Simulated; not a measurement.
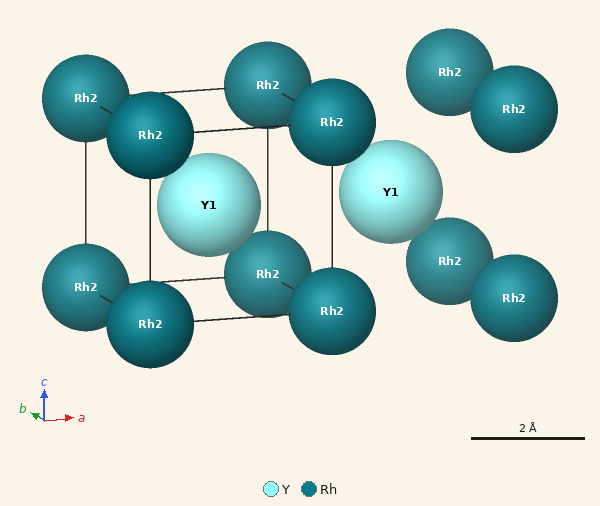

Fig. 1: The input geometry (spheres-only view of the cell of the calculation, repeated 2 × 1 × 1, seen slightly off an axis; atoms are numbered from 1 in the order of the input). An atom can appear more than once, as a periodic image.

**Run report: YRh, elastic-constant calculation (part 1 of 2)**

System: YRh (Pm-3m, 2 atoms in the cell).
Method: DFT, r2SCAN, all-electron LAPW, scalar-relativistic; elastic constants from stresses of strained cells, no spin polarisation.

The structure derives from an entry of the Crystallography Open Database. Figures and captions count atoms from 1; the log counts them from 0 in places.

## The input
```yaml
crystal:
  lattice:
    - [3.41667500365, 0.0, 0.0]
    - [0.0, 3.41667500365, 0.0]
    - [0.0, 0.0, 3.41667500365]
  atoms:
    - { symbol: "Y", position: [0.5, 0.5, 0.5] }
    - { symbol: Rh, position: [0.0, 0.0, 0.0] }
kpoints:
  mp_grid: { grid: [12, 12, 12] }
scf:
  occupations: { method: fermi_dirac, width: 0.05 }
hamiltonian:
  xc: r2scan
  pseudopotentials: { kind: all_electron, lapw: { basis_error: 0.0005 } }
elastic:
  mode: relaxed_ion
  stencil: four_point
  amplitude: 0.003
```

Run on 1 thread of Arm Neoverse V1, 24 GiB of memory available, shared host.

Launch command:
```bash
dft run input.yaml --threads 1 --pin off --max-ram 2560MiB --backend cpu --events-out ev --progress --plain --runs-dir out
```

## Output
```
LAPW: plane waves up to 7.885 Å⁻¹, error target 5.0e-4 eV per atom; small_component_spin mean_spin; Y in spheres of 1.381 Å, 29 of its electrons in bands, Dirac shells []; Rh in spheres of 1.489 Å, 27 of its electrons in bands, Dirac shells [] (how accurate: hamiltonian.pseudopotentials.lapw.basis_error, Limitations)
Engine: dft, aarch64-unknown-linux-gnu
Pseudopotentials: kind: all_electron
Pseudopotential: Y, LAPW, valence charge 29, lapw/all_electron/scalar/gaussian/Y, Koelling and Harmon's equation, gaussian nucleus
Pseudopotential: Rh, LAPW, valence charge 27, lapw/all_electron/scalar/gaussian/Rh, Koelling and Harmon's equation, gaussian nucleus
Functional definition: r2SCAN
  parameter k0 = 0.174
  parameter k1 = 0.065
  parameter a1 = 4.9479
  exchange = r2scan_x(k0 = k0, k1 = k1, a1 = a1)
  correlation = r2scan_c
Crystal: 2 atoms, lattice volume = 39.885 Å³
Basis set: ecut = 236.8658596025457 eV, 341 PW (Γ), exchange–correlation at level 3
Bands: 34, of which v1, the nominal top of the filled ones, is band 28 counted from 1 (27 counted from 0)
Symmetry: 48 space group operations
Space group: Pm-3m (ITA 221), of the structure as read, at distance tolerance 3.4e-5 Å
k-points: 84 of 1728
Non-local potential: Y, projectors of the file, none
Non-local potential: Rh, projectors of the file, none
Initial density: superposition of atomic densities (chi_scale 0.1, normalization cell, long waves kept (reshape's long-wave potential 0.00 eV rms))
Initial wavefunctions: plane waves of lowest kinetic energy (no species holds an atomic orbital)
Functional: x = r2scan, c = r2scan; τ floored in thin density (d = 2e-4 eV/Å³)
iter 1 solved again at ethr=1.80e-4 eV; its pass at ethr=1.00e-1 eV (dr2=1.01e-1 eV) is discarded
SCF iter   1: F=—  HF=-222341.931814 eV  |F-HF|=—  |Δ(HF+E_count)|=         —  Δρ=1.81e-2  dr2=1.01e-1  dr2_τ=5.15e-1  ethr=1.80e-4  ⟨swp⟩=3.0  Hψ=18729  notcnv=0
preconditioner: auto → Kerker (q_TF=auto, 2.887 Å⁻¹)  [metal: Δε(μ)=0.018 eV  Ē_g=13.272 eV  σ=0.050 eV  W_gap=0.09  n_scr=18 (ndim 8)  ℏωp=24.9 eV  f_vac=0.000  D(μ)=1.17/eV (n_scr^D=6)]
SCF iter   2: F=—  HF=-222342.356489 eV  |F-HF|=—  |Δ(HF+E_count)|=   4.25e-1  Δρ=3.81e-2  dr2=1.30e0  dr2_τ=3.32e0  ethr=1.80e-4  ⟨swp⟩=3.0  Hψ=9346  notcnv=0  recentre
SCF iter   3: F=—  HF=-222341.819114 eV  |F-HF|=—  |Δ(HF+E_count)|=   5.37e-1  Δρ=1.57e-2  dr2=1.97e-1  dr2_τ=4.20e-3  ethr=1.80e-4  ⟨swp⟩=2.3  Hψ=8589  notcnv=0
SCF iter   4: F=—  HF=-222341.834193 eV  |F-HF|=—  |Δ(HF+E_count)|=   1.51e-2  Δρ=5.34e-3  dr2=2.01e-2  dr2_τ=1.24e-2  ethr=1.80e-4  ⟨swp⟩=2.0  Hψ=8460  notcnv=0
SCF iter   5: F=—  HF=-222341.841796 eV  |F-HF|=—  |Δ(HF+E_count)|=         —  Δρ=2.24e-3  dr2=4.83e-3  dr2_τ=4.42e-2  ethr=3.60e-5  ⟨swp⟩=2.5  Hψ=8851  notcnv=0
the basis was enlarged: its passes take 3.1 MiB over the memory plan, 1 of 1 planned eigensolver slots
SCF iter   6: F=—  HF=-222341.839945 eV  |F-HF|=—  |Δ(HF+E_count)|=   1.85e-3  Δρ=1.70e-3  dr2=2.72e-3  dr2_τ=1.33e-3  ethr=8.63e-6  ⟨swp⟩=2.0  Hψ=8512  notcnv=0
iter 7 solved again at ethr=8.18e-8 eV; its pass at ethr=4.85e-6 eV (dr2=4.58e-5 eV) is discarded
SCF iter   7: F=—  HF=-222341.839178 eV  |F-HF|=—  |Δ(HF+E_count)|=   7.67e-4  Δρ=3.91e-4  dr2=4.57e-5  dr2_τ=3.91e-4  ethr=8.18e-8  ⟨swp⟩=2.0  Hψ=14205  notcnv=0
SCF iter   8: F=—  HF=-222341.839188 eV  |F-HF|=—  |Δ(HF+E_count)|=   9.92e-6  Δρ=1.79e-4  dr2=1.59e-5  dr2_τ=2.41e-5  ethr=8.17e-8  ⟨swp⟩=2.7  Hψ=8577  notcnv=0
SCF iter   9: F=—  HF=-222341.839199 eV  |F-HF|=—  |Δ(HF+E_count)|=   1.07e-5  Δρ=6.95e-5  dr2=3.34e-6  dr2_τ=1.90e-5  ethr=2.84e-8  ⟨swp⟩=3.0  Hψ=8742  notcnv=0
SCF iter  10: F=—  HF=-222341.839199 eV  |F-HF|=—  |Δ(HF+E_count)|=   3.89e-8  Δρ=1.31e-5  dr2=4.55e-8  dr2_τ=1.38e-8  ethr=5.96e-9  ⟨swp⟩=3.0  Hψ=8700  notcnv=0
SCF iter  11: F=—  HF=-222341.839199 eV  |F-HF|=—  |Δ(HF+E_count)|=   1.22e-7  Δρ=3.86e-6  dr2=9.66e-9  dr2_τ=9.02e-9  ethr=8.12e-11  ⟨swp⟩=3.0  Hψ=9279  notcnv=0
SCF iter  12: F=—  HF=-222341.839199 eV  |F-HF|=—  |Δ(HF+E_count)|=   3.93e-9  Δρ=7.70e-7  dr2=1.51e-10  dr2_τ=7.28e-10  ethr=1.73e-11  ⟨swp⟩=2.5  Hψ=8554  notcnv=0
SCF iter  13: F=—  HF=-222341.839199 eV  |F-HF|=—  |Δ(HF+E_count)|=  8.73e-11  Δρ=3.18e-7  dr2=3.97e-11  dr2_τ=7.69e-11  ethr=8.08e-12 (applied; sched 1.00e-12)  ⟨swp⟩=2.0  Hψ=8514  notcnv=0
SCF iter  14: F=—  HF=-222341.839199 eV  |F-HF|=—  |Δ(HF+E_count)|=  5.82e-11  Δρ=1.63e-7  dr2=1.63e-11  dr2_τ=6.43e-11  ethr=8.08e-12 (applied; sched 1.00e-12)  ⟨swp⟩=2.0  Hψ=8514  notcnv=0
SCF iter  15: F=—  HF=-222341.839199 eV  |F-HF|=—  |Δ(HF+E_count)|=  2.33e-10  Δρ=5.41e-8  dr2=1.49e-12  dr2_τ=2.73e-12  ethr=8.08e-12 (applied; sched 1.00e-12)  ⟨swp⟩=2.0  Hψ=8514  notcnv=0
SCF iter  16: F=—  HF=-222341.839199 eV  |F-HF|=—  |Δ(HF+E_count)|=  2.04e-10  Δρ=2.59e-8  dr2=3.00e-13  dr2_τ=1.02e-12  ethr=8.08e-12 (applied; sched 1.00e-12)  ⟨swp⟩=2.0  Hψ=8514  notcnv=0
SCF iter  17: F=-222341.839199 eV  HF=-222341.839199 eV  |F-HF|=1.46e-10  |Δ(HF+E_count)|=    0.00e0  Δρ=1.11e-8  dr2=1.82e-15  dr2_τ=2.86e-14  ethr=8.08e-12 (applied; sched 1.00e-12)  ⟨swp⟩=2.0  Hψ=8514  notcnv=0
SCF 1 converged in 17 iterations: F = -222341.839199 eV  dr2 = 1.82e-15
Initial density: handed on by an earlier stage of this run
Initial wavefunctions: those handed on with the density
iter 1 solved again at ethr=1.14e-12 eV; its pass at ethr=1.00e-1 eV (dr2=6.39e-10 eV) is discarded
SCF iter   1: F=—  HF=-222341.839194 eV  |F-HF|=—  |Δ(HF+E_count)|=         —  Δρ=1.89e-6  dr2=1.02e-9  dr2_τ=1.25e-9  ethr=9.02e-12 (applied; sched 1.14e-12)  ⟨swp⟩=4.4  Hψ=15328  notcnv=0
preconditioner: auto → Kerker (q_TF=auto, 2.887 Å⁻¹)  [metal: Δε(μ)=0.010 eV  Ē_g=13.408 eV  σ=0.050 eV  W_gap=0.05  n_scr=18 (ndim 8)  ℏωp=24.9 eV  f_vac=0.000  D(μ)=1.24/eV (n_scr^D=6)]
SCF iter   2: F=—  HF=-222341.839199 eV  |F-HF|=—  |Δ(HF+E_count)|=   4.88e-6  Δρ=2.12e-6  dr2=2.97e-9  dr2_τ=1.15e-8  ethr=1.02e-11 (applied; sched 1.14e-12)  ⟨swp⟩=4.0  Hψ=10337  notcnv=0
SCF iter   3: F=—  HF=-222341.839199 eV  |F-HF|=—  |Δ(HF+E_count)|=   1.72e-9  Δρ=6.47e-7  dr2=1.43e-10  dr2_τ=2.66e-10  ethr=8.08e-12 (applied; sched 1.14e-12)  ⟨swp⟩=2.0  Hψ=8514  notcnv=0
SCF iter   4: F=—  HF=-222341.839199 eV  |F-HF|=—  |Δ(HF+E_count)|=  2.91e-10  Δρ=4.13e-7  dr2=4.27e-11  dr2_τ=6.08e-11  ethr=8.08e-12 (applied; sched 1.00e-12)  ⟨swp⟩=2.0  Hψ=8514  notcnv=0
SCF iter   5: F=—  HF=-222341.839199 eV  |F-HF|=—  |Δ(HF+E_count)|=  8.73e-11  Δρ=2.54e-7  dr2=1.63e-11  dr2_τ=1.65e-11  ethr=8.08e-12 (applied; sched 1.00e-12)  ⟨swp⟩=2.0  Hψ=8514  notcnv=0
SCF iter   6: F=—  HF=-222341.839199 eV  |F-HF|=—  |Δ(HF+E_count)|=  2.04e-10  Δρ=2.14e-7  dr2=1.26e-11  dr2_τ=1.45e-11  ethr=8.08e-12 (applied; sched 1.00e-12)  ⟨swp⟩=2.0  Hψ=8514  notcnv=0
SCF iter   7: F=—  HF=-222341.839199 eV  |F-HF|=—  |Δ(HF+E_count)|=  1.46e-10  Δρ=1.82e-7  dr2=9.35e-12  dr2_τ=1.15e-11  ethr=8.08e-12 (applied; sched 1.00e-12)  ⟨swp⟩=2.0  Hψ=8514  notcnv=0
SCF iter   8: F=—  HF=-222341.839199 eV  |F-HF|=—  |Δ(HF+E_count)|=  1.75e-10  Δρ=1.39e-7  dr2=5.52e-12  dr2_τ=6.67e-12  ethr=8.08e-12 (applied; sched 1.00e-12)  ⟨swp⟩=2.0  Hψ=8514  notcnv=0
SCF iter   9: F=—  HF=-222341.839199 eV  |F-HF|=—  |Δ(HF+E_count)|=  2.91e-11  Δρ=1.10e-7  dr2=3.48e-12  dr2_τ=4.14e-12  ethr=8.08e-12 (applied; sched 1.00e-12)  ⟨swp⟩=2.0  Hψ=8514  notcnv=0
SCF iter  10: F=-222341.839199 eV  HF=-222341.839199 eV  |F-HF|=1.75e-10  |Δ(HF+E_count)|=  2.04e-10  Δρ=4.73e-9  dr2=4.72e-15  dr2_τ=4.97e-14  ethr=8.08e-12 (applied; sched 1.00e-12)  ⟨swp⟩=2.0  Hψ=8514  notcnv=0
SCF 2 converged in 10 iterations: F = -222341.839199 eV  dr2 = 4.72e-15
Crystal: 2 atoms, lattice volume = 39.646 Å³
Basis set: ecut = 237.81808576358358 eV, 341 PW (Γ), exchange–correlation at level 3
Symmetry: 16 space group operations
k-points: 196 of 1728
Initial wavefunctions: plane waves of lowest kinetic energy (no species holds an atomic orbital; no wavefunctions were taken with the density)
iter 1 solved again at ethr=2.48e-7 eV; its pass at ethr=1.00e-1 eV (dr2=1.39e-4 eV) is discarded
SCF iter   1: F=—  HF=-222341.838689 eV  |F-HF|=—  |Δ(HF+E_count)|=         —  Δρ=4.79e-4  dr2=1.51e-4  dr2_τ=1.09e-4  ethr=2.48e-7  ⟨swp⟩=4.7  Hψ=51445  notcnv=0
preconditioner: auto → Kerker (q_TF=auto, 2.890 Å⁻¹)  [metal: Δε(μ)=0.021 eV  Ē_g=13.431 eV  σ=0.050 eV  W_gap=0.10  n_scr=18 (ndim 8)  ℏωp=25.0 eV  f_vac=0.000  D(μ)=1.22/eV (n_scr^D=6)]
SCF iter   2: F=—  HF=-222341.838757 eV  |F-HF|=—  |Δ(HF+E_count)|=   6.79e-5  Δρ=3.95e-4  dr2=8.74e-5  dr2_τ=6.90e-4  ethr=2.48e-7  ⟨swp⟩=2.0  Hψ=19864  notcnv=0
SCF iter   3: F=—  HF=-222341.838672 eV  |F-HF|=—  |Δ(HF+E_count)|=   8.48e-5  Δρ=1.95e-4  dr2=1.57e-5  dr2_τ=1.58e-5  ethr=1.56e-7  ⟨swp⟩=2.0  Hψ=19864  notcnv=0
SCF iter   4: F=—  HF=-222341.838695 eV  |F-HF|=—  |Δ(HF+E_count)|=   2.33e-5  Δρ=9.43e-5  dr2=5.64e-6  dr2_τ=6.35e-7  ethr=2.80e-8  ⟨swp⟩=3.0  Hψ=20656  notcnv=0
SCF iter   5: F=—  HF=-222341.838698 eV  |F-HF|=—  |Δ(HF+E_count)|=   2.99e-6  Δρ=2.87e-5  dr2=7.98e-7  dr2_τ=1.42e-6  ethr=1.01e-8  ⟨swp⟩=3.0  Hψ=21319  notcnv=0
SCF iter   6: F=—  HF=-222341.838698 eV  |F-HF|=—  |Δ(HF+E_count)|=   5.11e-8  Δρ=1.35e-5  dr2=1.21e-7  dr2_τ=7.32e-7  ethr=1.42e-9  ⟨swp⟩=3.0  Hψ=20516  notcnv=0
SCF iter   7: F=—  HF=-222341.838698 eV  |F-HF|=—  |Δ(HF+E_count)|=   4.22e-8  Δρ=6.09e-6  dr2=1.56e-8  dr2_τ=1.17e-8  ethr=2.16e-10  ⟨swp⟩=2.2  Hψ=19897  notcnv=0
SCF iter   8: F=—  HF=-222341.838698 eV  |F-HF|=—  |Δ(HF+E_count)|=   1.01e-8  Δρ=2.05e-6  dr2=2.18e-9  dr2_τ=5.05e-9  ethr=2.78e-11  ⟨swp⟩=3.0  Hψ=20695  notcnv=0
iter 9 solved again at ethr=1.00e-12 eV; its pass at ethr=3.89e-12 eV (dr2=1.56e-10 eV) is discarded
SCF iter   9: F=—  HF=-222341.838698 eV  |F-HF|=—  |Δ(HF+E_count)|=  1.16e-10  Δρ=5.45e-7  dr2=1.57e-10  dr2_τ=4.99e-10  ethr=5.56e-12 (applied; sched 1.00e-12)  ⟨swp⟩=2.0  Hψ=33537  notcnv=0
SCF iter  10: F=—  HF=-222341.838698 eV  |F-HF|=—  |Δ(HF+E_count)|=  2.33e-10  Δρ=1.25e-7  dr2=6.86e-12  dr2_τ=2.75e-12  ethr=8.07e-12 (applied; sched 1.00e-12)  ⟨swp⟩=2.0  Hψ=19864  notcnv=0
SCF iter  11: F=—  HF=-222341.838698 eV  |F-HF|=—  |Δ(HF+E_count)|=  3.20e-10  Δρ=7.88e-8  dr2=3.95e-12  dr2_τ=8.25e-12  ethr=8.07e-12 (applied; sched 1.00e-12)  ⟨swp⟩=2.0  Hψ=19864  notcnv=0
SCF iter  12: F=—  HF=-222341.838698 eV  |F-HF|=—  |Δ(HF+E_count)|=  3.20e-10  Δρ=1.97e-8  dr2=1.27e-13  dr2_τ=8.38e-13  ethr=8.07e-12 (applied; sched 1.00e-12)  ⟨swp⟩=2.0  Hψ=19864  notcnv=0
SCF iter  13: F=-222341.838698 eV  HF=-222341.838698 eV  |F-HF|=1.46e-10  |Δ(HF+E_count)|=  3.20e-10  Δρ=1.13e-8  dr2=1.03e-14  dr2_τ=2.09e-14  ethr=8.07e-12 (applied; sched 1.00e-12)  ⟨swp⟩=2.0  Hψ=19864  notcnv=0
SCF 3 converged in 13 iterations: F = -222341.838698 eV  dr2 = 1.03e-14
Crystal: 2 atoms, lattice volume = 39.765 Å³
Basis set: ecut = 237.34077881796975 eV, 341 PW (Γ), exchange–correlation at level 3
iter 1 solved again at ethr=5.88e-8 eV; its pass at ethr=1.00e-1 eV (dr2=3.29e-5 eV) is discarded
SCF iter   1: F=—  HF=-222341.839079 eV  |F-HF|=—  |Δ(HF+E_count)|=         —  Δρ=2.43e-4  dr2=3.85e-5  dr2_τ=2.70e-5  ethr=5.88e-8  ⟨swp⟩=5.2  Hψ=53782  notcnv=0
preconditioner: auto → Kerker (q_TF=auto, 2.888 Å⁻¹)  [metal: Δε(μ)=0.003 eV  Ē_g=13.420 eV  σ=0.050 eV  W_gap=0.01  n_scr=18 (ndim 8)  ℏωp=25.0 eV  f_vac=0.000  D(μ)=1.23/eV (n_scr^D=6)]
SCF iter   2: F=—  HF=-222341.839101 eV  |F-HF|=—  |Δ(HF+E_count)|=   2.17e-5  Δρ=1.97e-4  dr2=2.18e-5  dr2_τ=1.73e-4  ethr=5.88e-8  ⟨swp⟩=2.0  Hψ=19864  notcnv=0
SCF iter   3: F=—  HF=-222341.839082 eV  |F-HF|=—  |Δ(HF+E_count)|=   1.86e-5  Δρ=1.20e-4  dr2=9.25e-6  dr2_τ=5.38e-6  ethr=3.90e-8  ⟨swp⟩=2.0  Hψ=19864  notcnv=0
SCF iter   4: F=—  HF=-222341.839084 eV  |F-HF|=—  |Δ(HF+E_count)|=   1.91e-6  Δρ=5.22e-5  dr2=1.68e-6  dr2_τ=9.83e-8  ethr=1.65e-8  ⟨swp⟩=2.0  Hψ=19867  notcnv=0
SCF iter   5: F=—  HF=-222341.839085 eV  |F-HF|=—  |Δ(HF+E_count)|=   9.90e-7  Δρ=1.70e-5  dr2=2.71e-7  dr2_τ=3.41e-7  ethr=2.99e-9  ⟨swp⟩=3.0  Hψ=20914  notcnv=0
SCF iter   6: F=—  HF=-222341.839085 eV  |F-HF|=—  |Δ(HF+E_count)|=   1.04e-8  Δρ=6.88e-6  dr2=3.67e-8  dr2_τ=1.63e-7  ethr=4.85e-10  ⟨swp⟩=3.0  Hψ=20805  notcnv=0
iter 7 solved again at ethr=5.66e-12 eV; its pass at ethr=6.55e-11 eV (dr2=3.17e-9 eV) is discarded
SCF iter   7: F=—  HF=-222341.839085 eV  |F-HF|=—  |Δ(HF+E_count)|=   1.62e-8  Δρ=2.75e-6  dr2=3.17e-9  dr2_τ=2.52e-9  ethr=5.66e-12  ⟨swp⟩=2.0  Hψ=33465  notcnv=0
SCF iter   8: F=—  HF=-222341.839085 eV  |F-HF|=—  |Δ(HF+E_count)|=   2.97e-9  Δρ=1.06e-6  dr2=5.98e-10  dr2_τ=1.30e-9  ethr=8.62e-12 (applied; sched 5.66e-12)  ⟨swp⟩=3.0  Hψ=20474  notcnv=0
SCF iter   9: F=—  HF=-222341.839085 eV  |F-HF|=—  |Δ(HF+E_count)|=  3.20e-10  Δρ=3.27e-7  dr2=5.83e-11  dr2_τ=1.20e-10  ethr=8.07e-12 (applied; sched 1.07e-12)  ⟨swp⟩=2.0  Hψ=19864  notcnv=0
SCF iter  10: F=—  HF=-222341.839085 eV  |F-HF|=—  |Δ(HF+E_count)|=  3.20e-10  Δρ=8.02e-8  dr2=3.54e-12  dr2_τ=1.96e-11  ethr=8.07e-12 (applied; sched 1.00e-12)  ⟨swp⟩=2.0  Hψ=19864  notcnv=0
SCF iter  11: F=—  HF=-222341.839085 eV  |F-HF|=—  |Δ(HF+E_count)|=  2.91e-11  Δρ=3.17e-8  dr2=4.75e-13  dr2_τ=2.14e-14  ethr=8.07e-12 (applied; sched 1.00e-12)  ⟨swp⟩=2.0  Hψ=19864  notcnv=0
SCF iter  12: F=—  HF=-222341.839085 eV  |F-HF|=—  |Δ(HF+E_count)|=  1.46e-10  Δρ=1.35e-8  dr2=4.34e-14  dr2_τ=4.85e-13  ethr=8.07e-12 (applied; sched 1.00e-12)  ⟨swp⟩=2.0  Hψ=19864  notcnv=0
SCF iter  13: F=-222341.839085 eV  HF=-222341.839085 eV  |F-HF|=2.62e-10  |Δ(HF+E_count)|=  3.20e-10  Δρ=1.12e-8  dr2=3.49e-15  dr2_τ=1.65e-14  ethr=8.07e-12 (applied; sched 1.00e-12)  ⟨swp⟩=2.0  Hψ=19864  notcnv=0
SCF 4 converged in 13 iterations: F = -222341.839085 eV  dr2 = 3.49e-15
Crystal: 2 atoms, lattice volume = 40.005 Å³
Basis set: ecut = 236.39330906308803 eV, 341 PW (Γ), exchange–correlation at level 3
iter 1 solved again at ethr=8.93e-8 eV; its pass at ethr=1.00e-1 eV (dr2=5.00e-5 eV) is discarded
```

The r2SCAN elastic-constant run behind this (2 atoms in its input) took 15 min of wall time on one thread of Arm Neoverse V1. The machine was shared, and the program was a development build.
